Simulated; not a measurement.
## HfO2 (P2_1/c): O_i (6-fold void), q = −2

Aim: the structure, spin and electronic states of O_i (6-fold void) in HfO2 (P2_1/c) with charge −2. The model is a cell of 96 host atoms with 1 O put in.

Program: an electronic-structure code. Level of theory: plane-wave PAW DFT, r2SCAN; relaxation and single points of a defect supercell at fixed charge in a uniform background. Results are calculated unless marked as measured.

### Step 1. The starting structure

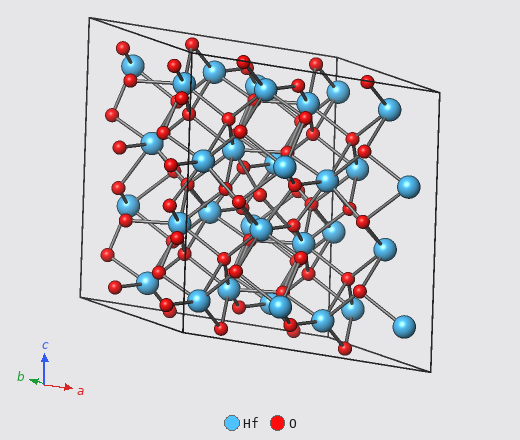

The cell as given, slightly off an axis (hafnium blue, oxygen red). Bonds to atoms that aren't drawn are left out.

The cell holds 97 atoms: 32 Hf and 65 O. Its edges and angles: a = 10.229 Å, b = 10.363 Å, c = 10.593 Å, α = 90.0°, β = 99.5°, γ = 90.0°. It derives from HfO2 (space group P2_1/c). Nearest the centre at fractional (0.460, 0.238, 0.001): O97 at 0.00 Å, O57 at 1.99 Å, Hf3 at 1.99 Å, O10 at 2.02 Å, O72 at 2.02 Å, O23 at 2.09 Å, O7 at 2.22 Å, Hf61 at 2.59 Å. The cell carries charge −2.

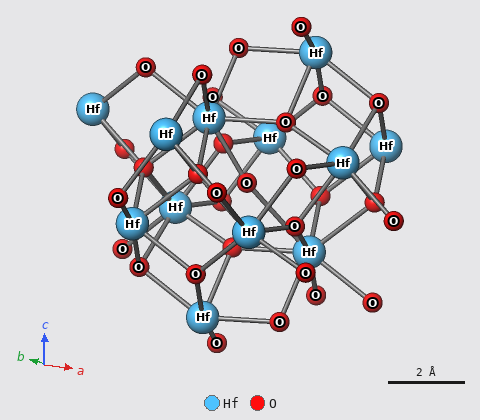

The atoms within 5 Å of the centre.

The host's dielectric constants go in as inputs: principal values (4.68, 5.06, 5.10) for the electrons alone, principal values (15.30, 19.46, 21.76) with the ions, computed on the host (DFPT, PBEsol, on the r2SCAN cell), and a cell off the functional's own equilibrium shifts the ionic part.

The cell's shortest repeat is 10.2 Å.

### Step 2. Geometry, r2SCAN

Each atom starts 0.05 Å or so off its site in a random direction. Forces are taken at one point at (¼, ¼, ¼). The cell holds 2 electrons more than the neutral one, with a uniform background that keeps it neutral on the whole.

qm2.relax/input.yaml

```yaml
crystal:
  lattice:
    - [5.11472524, 0.0, 0.00439096]
    - [0.0, 5.18131434, 0.0]
    - [-0.8752188, 0.0, 5.22383757]
  atoms:
    - { symbol: Hf, position: [0.27617734, 0.45817284, 0.70826142] }
    - { symbol: Hf, position: [0.72382266, 0.95817284, 0.79173858] }
    - { symbol: Hf, position: [0.72382266, 0.54182716, 0.29173858] }
    - { symbol: Hf, position: [0.27617734, 0.04182716, 0.20826142] }
    - { symbol: O, position: [0.44799697, 0.74237157, 0.97842192] }
    - { symbol: O, position: [0.55200303, 0.24237157, 0.52157808] }
    - { symbol: O, position: [0.55200303, 0.25762843, 0.02157808] }
    - { symbol: O, position: [0.44799697, 0.75762843, 0.47842192] }
    - { symbol: O, position: [0.06994267, 0.33347536, 0.34426322] }
    - { symbol: O, position: [0.93005733, 0.83347536, 0.15573678] }
    - { symbol: O, position: [0.93005733, 0.66652464, 0.65573678] }
    - { symbol: O, position: [0.06994267, 0.16652464, 0.84426322] }
  supercell: [2, 2, 2]
  defects:
    - { interstitial: { symbol: O, position: [0.460359, 0.238119, 0.001468] } }
total_charge: -2
basis:
  ecutwfc: 500
  xc_grid: 2
hamiltonian:
  xc: r2scan
  pseudopotentials: { kind: paw, paw: { folder: soft_1 } }
kpoints:
  mp_grid: { grid: [1, 1, 1], shift: [0.25, 0.25, 0.25] }
scf:
  occupations: { method: fixed }
  max_iter: 60
output:
  forces: true
  charged_corrections:
    epsilon: [[5.04, 0.0, 0.14], [0.0, 5.06, 0.0], [0.14, 0.0, 4.74]]
    static_epsilon: [[21.35, 0.0, 1.58], [0.0, 19.46, 0.0], [1.58, 0.0, 15.71]]
relax:
  f_tol: 0.02
  max_steps: 80
  random_displacement: { amplitude: 0.05, seed: 2864 }
checkpoint:
  write: "../qm2.relax.run"
  compress: false
  write_wavefunctions: true
  write_every: 100000
```

Started as:

```bash
$ dft run input.yaml --threads 32 --pin off --max-ram 56524MiB --backend cuda --events-out ev --progress --plain --runs-dir out --max-vram 78GiB
```

Numbers of over 12 decimals in the logs are rounded to 6 here.

Output:

```text
[... repeated set-up lines and file paths are left out, and long positions are rounded to six places ...]
Engine: dft, aarch64-unknown-linux-gnu
Pseudopotentials: kind: paw
Pseudopotential: Hf, paw, valence charge 26, recommended cutoff 500 eV (meta_gga), soft_1/Hf.paw
Pseudopotential: O, paw, valence charge 6, recommended cutoff 500 eV (meta_gga), soft_1/O.paw
Functional definition: r2SCAN
  parameter k0 = 0.174
  parameter k1 = 0.065
  parameter a1 = 4.9479
  exchange = r2scan_x(k0 = k0, k1 = k1, a1 = a1)
  correlation = r2scan_c
[...]
Crystal: 97 atoms, lattice volume = 1107.655 Å³
Basis set: ecut = 500 eV, 28081 PW (Γ), exchange–correlation on 150×160×160 points (8 copies of the dense FFT grid, shifted against one another)
Bands: 735, of which v1, the nominal top of the filled ones, is band 612 counted from 1 (611 counted from 0)
Symmetry: 1 space group operations
k-points: 1
Non-local potential: Hf, projectors of the file, l = 0: 3, l = 1: 2, l = 2: 2, l = 3: 3
Non-local potential: O, projectors of the file, l = 0: 2, l = 1: 2, l = 2: 1
PAW form: soft (Blöchl's): semilocal exchange-correlation on the pseudo side does not see the compensation charge
PAW frozen core: Hf, regenerated for the run's functional (the file was generated under x = pbe(κ = 0.804, μ = 0.219515), c = pbe(β = 0.066725))
PAW frozen core: O, regenerated for the run's functional (the file was generated under x = pbe(κ = 0.804, μ = 0.219515), c = pbe(β = 0.066725))
PAW one-centre angular grid: Hf, 974 points (default); XC on 224 Gauss nodes
PAW one-centre angular grid: O, 302 points (default); XC on 160 Gauss nodes
Initial density: superposition of atomic densities (chi_scale 0.1, normalization cell, long waves kept (reshape's long-wave potential 0.35 eV rms))
Initial wavefunctions: pseudopotential atomic-orbital guess
[...]
Functional: x = r2scan, c = r2scan; τ floored in thin density (d = 2e-4 eV/Å³)
SCF iter   1: F=—  HF=-540603.755279 eV  |F-HF|=—  |Δ(HF+E_count)|=         —  Δρ=1.01e-1  dr2=1.45e2  dr2_τ=6.79e0  ethr=3.10e-3  ⟨swp⟩=4.0  Hψ=1986  notcnv=0  defer=118
preconditioner: auto → Resta (q_TF=auto, 2.774 Å⁻¹)  ε∞=4.7  [insulator: Δε(μ)=0.051 eV  Ē_g=19.875 eV  n_scr=414 (ndim 8)  ℏωp=38.0 eV  f_vac=0.008  ε∞_Penn≈4.7]
SCF iter   2: F=—  HF=-540607.947917 eV  |F-HF|=—  |Δ(HF+E_count)|=    4.19e0  Δρ=7.50e-2  dr2=6.62e1  dr2_τ=7.05e0  ethr=3.10e-3  ⟨swp⟩=3.0  Hψ=1924  notcnv=0  defer=120
[...]
SCF iter  18: F=-540595.142054 eV  HF=-540595.142055 eV  |F-HF|=3.45e-7  |Δ(HF+E_count)|=   2.23e-6  Δρ=3.90e-6  dr2=4.15e-7  dr2_τ=4.45e-8  ethr=8.17e-10  ⟨swp⟩=3.0  Hψ=2006  notcnv=0
SCF 1 converged in 18 iterations: F = -540595.142054 eV  dr2 = 4.15e-7
  greatest PAW one-centre occupation: 0.999 electrons in one spin orbital (limit 2), on the Hf atom at site 60 (counted from 0), in its partial waves of l = 3
relax step   1: F+E_penalty+E_count = -540595.14205447 eV  Δ(F+E_penalty+E_count) = +0.000e0 eV  max|allowed force component| = 4.297e0 eV/Å  Δτ_max = 0.0000 Å  (18 SCF iters, dr2 threshold 1.00e-5 eV, accepted)
[... the SCF cycles and remarks between the steps are left out from here to the last step ...]
relax step   2: F+E_penalty+E_count = -540601.39853536 eV  Δ(F+E_penalty+E_count) = -6.256e0 eV  max|allowed force component| = 2.687e0 eV/Å  Δτ_max = 0.1995 Å  (8 SCF iters, dr2 threshold 1.00e-4 eV, accepted)
relax step   3: F+E_penalty+E_count = -540603.34690144 eV  Δ(F+E_penalty+E_count) = -1.948e0 eV  max|allowed force component| = 1.294e0 eV/Å  Δτ_max = 0.1932 Å  (7 SCF iters, dr2 threshold 1.00e-4 eV, accepted)
relax step   4: F+E_penalty+E_count = -540604.30428580 eV  Δ(F+E_penalty+E_count) = -9.574e-1 eV  max|allowed force component| = 1.137e0 eV/Å  Δτ_max = 0.2000 Å  (6 SCF iters, dr2 threshold 1.00e-4 eV, accepted)
relax step   5: F+E_penalty+E_count = -540604.90545732 eV  Δ(F+E_penalty+E_count) = -6.012e-1 eV  max|allowed force component| = 6.735e-1 eV/Å  Δτ_max = 0.1943 Å  (6 SCF iters, dr2 threshold 1.00e-4 eV, accepted)
relax step   6: F+E_penalty+E_count = -540605.09510101 eV  Δ(F+E_penalty+E_count) = -1.896e-1 eV  max|allowed force component| = 1.253e-1 eV/Å  Δτ_max = 0.2000 Å  (7 SCF iters, dr2 threshold 1.00e-4 eV, accepted)
relax step   7: F+E_penalty+E_count = -540605.10410957 eV  Δ(F+E_penalty+E_count) = -9.009e-3 eV  max|allowed force component| = 3.136e-2 eV/Å  Δτ_max = 0.0332 Å  (7 SCF iters, dr2 threshold 9.81e-7 eV, accepted)
[...]
relax step   8: F+E_penalty+E_count = -540605.10514258 eV  Δ(F+E_penalty+E_count) = -1.033e-3 eV  max|allowed force component| = 1.096e-2 eV/Å  Δτ_max = 0.0158 Å  (8 SCF iters, accepted)
[...]
SCF converged after 2 iterations
[...]
- { symbol: Hf, position: [0.139076, 0.520078, 0.605196] }
    - { symbol: O, position: [0.223511, 0.870299, 0.988826] }
    - { symbol: O, position: [0.273893, 0.616463, 0.759721] }
    - { symbol: O, position: [0.277341, 0.626218, 0.509130] }
    - { symbol: O, position: [0.223434, 0.876205, 0.738703] }
    - { symbol: O, position: [0.032736, 0.663835, 0.673782] }
    - { symbol: O, position: [0.463392, 0.916765, 0.582054] }
    - { symbol: O, position: [0.461615, 0.825463, 0.829632] }
    - { symbol: O, position: [0.032386, 0.584137, 0.923344] }
    - { symbol: Hf, position: [0.638517, 0.226276, 0.356146] }
    - { symbol: Hf, position: [0.862184, 0.476639, 0.401073] }
    - { symbol: Hf, position: [0.860321, 0.270824, 0.147261] }
    - { symbol: Hf, position: [0.641480, 0.016357, 0.104177] }
    - { symbol: O, position: [0.726343, 0.366784, 0.491685] }
    - { symbol: O, position: [0.778989, 0.121244, 0.266179] }
    - { symbol: O, position: [0.775422, 0.129810, 0.016090] }
    - { symbol: O, position: [0.724394, 0.378580, 0.242755] }
    - { symbol: O, position: [0.541026, 0.160687, 0.172959] }
    - { symbol: O, position: [0.965084, 0.414347, 0.078207] }
    - { symbol: O, position: [0.966556, 0.334163, 0.328447] }
    - { symbol: O, position: [0.533937, 0.084512, 0.428378] }
    - { symbol: Hf, position: [0.607904, 0.243296, 0.861955] }
    - { symbol: Hf, position: [0.861526, 0.476005, 0.897820] }
    - { symbol: Hf, position: [0.861989, 0.267276, 0.651207] }
    - { symbol: Hf, position: [0.636212, 0.023442, 0.611921] }
    - { symbol: O, position: [0.720381, 0.375176, 0.993294] }
    - { symbol: O, position: [0.773022, 0.121158, 0.762562] }
    - { symbol: O, position: [0.775428, 0.125191, 0.514979] }
    - { symbol: O, position: [0.731544, 0.377167, 0.741423] }
    - { symbol: O, position: [0.527927, 0.167054, 0.680149] }
    - { symbol: O, position: [0.967946, 0.412845, 0.579808] }
    - { symbol: O, position: [0.969678, 0.333108, 0.829460] }
    - { symbol: O, position: [0.545978, 0.063023, 0.915599] }
    - { symbol: Hf, position: [0.637838, 0.729794, 0.359844] }
    - { symbol: Hf, position: [0.863068, 0.978048, 0.399583] }
    - { symbol: Hf, position: [0.864498, 0.769828, 0.148619] }
    - { symbol: Hf, position: [0.638608, 0.525915, 0.113253] }
    - { symbol: O, position: [0.724172, 0.870132, 0.493872] }
    - { symbol: O, position: [0.777125, 0.621201, 0.267850] }
    - { symbol: O, position: [0.778863, 0.628179, 0.016223] }
    - { symbol: O, position: [0.727600, 0.879421, 0.243396] }
    - { symbol: O, position: [0.542933, 0.681531, 0.174125] }
    - { symbol: O, position: [0.964330, 0.915778, 0.079225] }
    - { symbol: O, position: [0.967791, 0.832806, 0.330310] }
    - { symbol: O, position: [0.534613, 0.581686, 0.418586] }
    - { symbol: Hf, position: [0.638899, 0.727195, 0.858055] }
    - { symbol: Hf, position: [0.858284, 0.982705, 0.896507] }
    - { symbol: Hf, position: [0.860115, 0.768852, 0.649756] }
    - { symbol: Hf, position: [0.629593, 0.511470, 0.608586] }
    - { symbol: O, position: [0.725818, 0.867453, 0.992261] }
    - { symbol: O, position: [0.774099, 0.620390, 0.766688] }
    - { symbol: O, position: [0.772218, 0.623874, 0.518273] }
    - { symbol: O, position: [0.721426, 0.877748, 0.741825] }
    - { symbol: O, position: [0.533275, 0.662615, 0.672490] }
    - { symbol: O, position: [0.966369, 0.913666, 0.579628] }
    - { symbol: O, position: [0.963784, 0.834065, 0.829091] }
    - { symbol: O, position: [0.537519, 0.587828, 0.933096] }
    - { symbol: O, position: [0.444936, 0.280440, -0.051363] }
```

The job ended after 14 s (1 × NVIDIA GB200 with 32 threads of Arm Neoverse V2, shared host; peak memory 2.6 GiB; 36 s of CPU time).

Step by step:

```
step  energy less that of the first step (eV)  largest force component (eV/Å)
   1                                   0.0000                          4.2969
   2                                  -6.2565                          2.6867
   3                                  -8.2048                          1.2944
   4                                  -9.1622                          1.1368
   5                                  -9.7634                          0.6735
   6                                  -9.9530                          0.1253
   7                                  -9.9621                          0.0314
   8                                  -9.9631                          0.0110
```

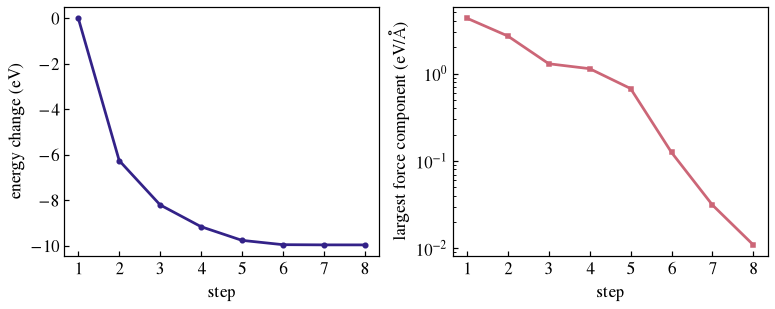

Energy and largest force along the relaxation.

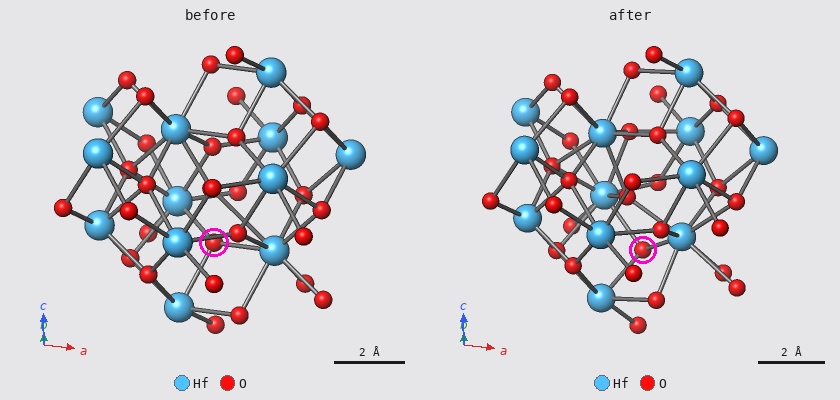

Before and after: the atoms that start within 5 Å of the centre. O23, which moves most, is ringed if it is among them.

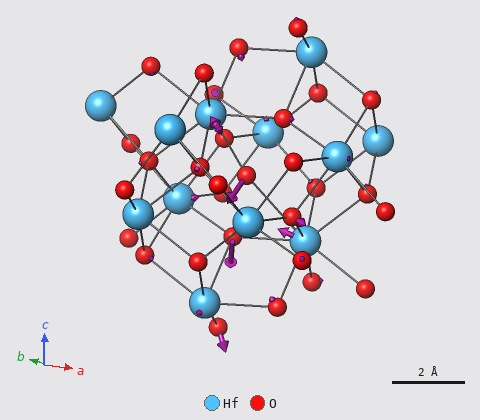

Displacements in the relaxation from the typed sites near the centre, exaggerated; the longest in the cell stands for 0.95 Å.

The atoms that moved most (Å, from the sites as typed, ahead of the random displacement):

```
atom      dx      dy      dz  length
 O23   0.342   0.660  -0.596   0.953
 O97  -0.067   0.438  -0.551   0.707
 O10  -0.153   0.340   0.279   0.466
 O22   0.112  -0.204  -0.348   0.418
Hf61  -0.324   0.147   0.083   0.365
 O72   0.123  -0.210  -0.067   0.252
 Hf3   0.148  -0.003  -0.171   0.226
 O81   0.076   0.153   0.022   0.173
```

The largest force component ends at 0.0110 eV/Å, within the tolerance of 0.02 eV/Å. The energy fell by 9.96 eV, counted from the randomly displaced start.

Neighbours of O97 at the end:

```
atom  distance (Å)
Hf61         2.067
Hf14         2.118
 Hf3         2.160
 O23         2.344
 O10         2.399
 O72         2.527
  O7         2.582
 O17         2.601
```

### Step 3. Single point on the relaxed structure

The relaxed structure is kept and the sampling changed to a 2×2×2 shifted mesh. This run also reports how far each state near the gap is spread.

The sampling is now a 2×2×2 shifted mesh.

qm2.point/input.yaml

```yaml
crystal:
  checkpoint: "../qm2.relax.run"
  host: checkpoint
total_charge: -2
basis:
  ecutwfc: 500
  xc_grid: 2
hamiltonian:
  xc: r2scan
  pseudopotentials: { kind: paw, paw: { folder: soft_1 } }
kpoints:
  mp_grid: { grid: [2, 2, 2], shift: [0.5, 0.5, 0.5] }
scf:
  occupations: { method: fermi_dirac, width: 0.01 }
  max_iter: 60
output:
  forces: true
  eigenvalues: true
  charged_corrections:
    epsilon: [[5.04, 0.0, 0.14], [0.0, 5.06, 0.0], [0.14, 0.0, 4.74]]
    static_epsilon: [[21.35, 0.0, 1.58], [0.0, 19.46, 0.0], [1.58, 0.0, 15.71]]
    defect_position: [0.460359, 0.238119, 0.001468]
  eigenstates: { localisation: true }
  populations: true
  band_densities: [{ bands: [v1, v1] }, { bands: [c1, c1] }]
  write_density: true
  write_potential: true
  volumetric_format: npy
checkpoint:
  read: "../qm2.relax.run"
  write: "../qm2.point.run"
  compress: false
  write_wavefunctions: false
  write_every: 100000
```

Output:

```text
crystal.checkpoint: the structure is that of <dir>, a `relax` run, at its step 8: its result, under r2scan at a charge of -2 e; 97 atoms read, 0 with a starting moment; crystal.structure_sha256 for th [...]
[...]
Crystal: 97 atoms, lattice volume = 1107.655 Å³
Basis set: ecut = 500 eV, 28081 PW (Γ), exchange–correlation on 150×160×160 points (8 copies of the dense FFT grid, shifted against one another)
Bands: 735, of which v1, the nominal top of the filled ones, is band 612 counted from 1 (611 counted from 0)
[...]
k-points: 4 of 8 (time reversal used)
[...]
SCF iter   3: F=—  HF=-540605.097778 eV  |F-HF|=—  |Δ(HF+E_count)|=   8.29e-8  Δρ=6.08e-6  dr2=3.25e-7  dr2_τ=4.09e-8  ethr=1.92e-10  ⟨swp⟩=2.0  Hψ=4652  notcnv=0
SCF iter   4: F=-540605.097778 eV  HF=-540605.097778 eV  |F-HF|=9.66e-9  |Δ(HF+E_count)|=   1.02e-8  Δρ=1.87e-6  dr2=2.81e-8  dr2_τ=2.33e-9  ethr=8.17e-12  ⟨swp⟩=12.0  Hψ=32538  notcnv=0
SCF 1 converged in 4 iterations: F = -540605.097778 eV  dr2 = 2.81e-8
[...]
SCF converged after 4 iterations
Free energy (F): -540605.097778 eV
[...]
Fermi energy:    15.274311 eV
[...]
--- Löwdin populations: 97 sites ---
[...]
spilling = 0.002761 (of n_electrons = 1224.000000)
--- Band densities, each state counted as filled ---
[...]
```

Wall time 7.5 s (1 × NVIDIA GB200 with 32 threads); peak memory 3.9 GiB.

Under r2SCAN at a 2×2×2 shifted mesh the largest force component on this structure is 0.01 eV/Å.

States next to the filling edge at the first k-point, on the run's own zero (eigenstates.tsv). The participation number counts the atoms that a state is spread over, of 97; bands count from 0.

```
spin  band  energy (eV)  occupation  participation  largest share on  share
both   606       12.361        2.00           46.9               O24   0.04
both   607       12.436        2.00           20.0               O72   0.14
both   608       12.473        2.00           22.8               O11   0.11
both   609       12.603        2.00           21.5               O24   0.08
both   610       13.015        2.00            5.9               O23   0.29
both   611       13.132        2.00            5.7               O97   0.35
both   612       17.452        0.00           53.8              Hf74   0.04
both   613       17.552        0.00           58.6              Hf37   0.04
both   614       17.677        0.00           37.4              Hf15   0.10
both   615       17.721        0.00           55.0              Hf15   0.06
both   616       17.813        0.00           50.0              Hf64   0.05
```

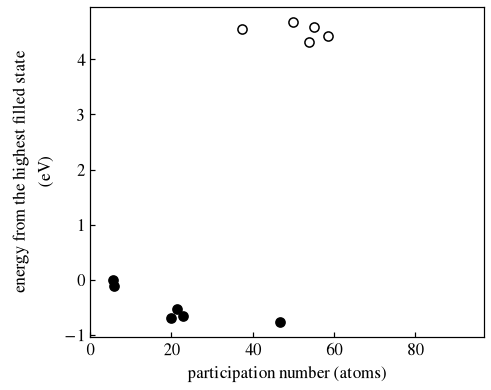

States next to the filling edge at the first k-point: energy against spread. Filled marks are occupied, open marks empty.

Under r2SCAN at the first k-point of a 2×2×2 shifted mesh, the highest filled state is spread over 6 of 97 atoms, and the lowest empty one, 4.32 eV above it, is spread over 54 of 97 atoms.

From the caveats of place-levels on the r2SCAN run of this state at a 2×2×2 shifted mesh, each cut to its opening words:

- charge −2: it parts from the run at its places by a charge that spreads by about 3 Å along one vector (1.7 Å or more is wide), by its potential at epsilon [[5.04, 0, [...]
- charge −2: its alignment with the host at atomic sites is doubtful: the mean over the far sites moves by -0.0554 eV from their farther parts to their nearer, more than [...]

### Step 4. Results

| Item | Value |
| --- | --- |
| charge | −2 |
| total moment | none, the run has no spin polarisation |
| energy gained in the first finished relaxation of this state as set up | 9.96 eV, from the start as set up |
| largest displacement from the places given at the start | 0.95 Å |
| neighbours of O97 | Hf 2.07, Hf 2.12, Hf 2.16, O 2.34, O 2.40, O 2.53, O 2.58 Å |
| highest filled state at the first k-point | spread over 6 of 97 atoms |
| lowest empty state at the first k-point | 4.32 eV above it, spread over 54 of 97 atoms |

What this shows: At charge −2 the cell relaxes by 9.96 eV from its start (a figure that depends in part on that start) in its first finished relaxation; after the last one (r2SCAN) atoms stand up to 0.95 Å from the places given at the start; at the first k-point the highest filled state is spread over 6 of 97 atoms and the lowest empty one lies 4.32 eV above it. place-levels (r2SCAN) holds charge −2 at 0 μB (lowest) and 2 μB (3.62 eV over the lowest), and puts (−1/−2) at 1.30 eV (no change of the lowest state) above the valence top, with a gap of 4.60 eV. The energy fell by 9.963 eV from the randomly displaced start; against the sites as typed, O23 ends farthest off, by 0.95 Å. O97 ends 0.71 Å from where it was put, so the defect's name tells the start alone. Against a neutral run at the same places, place-levels reads the difference in charge as wide (2.96 Å where it is widest against the cell, wide from 1.75 Å); the carrier so read can be that of either run. Keep in mind: r2SCAN makes the gap too small and tends to spread out bound carriers; spin–orbit coupling, which can matter with heavy atoms, is left out.

[Logs are printed without paths, hosts, clocks, repeated set-up lines and the standing remarks that a program may print on its own settings, such as how far it seeks lower states.]

[Hosts, paths, dates, database ids (printed as entryN), source tags and the programs' standing remarks are cut or masked in the printed files.]

[A defect's name tells the site on which it was built; relaxed atoms can leave that site.]

[For some hosts the program warned that the k-mesh of the response run may be too coarse for force constants and the static dielectric constant; such warnings are not shown here.]
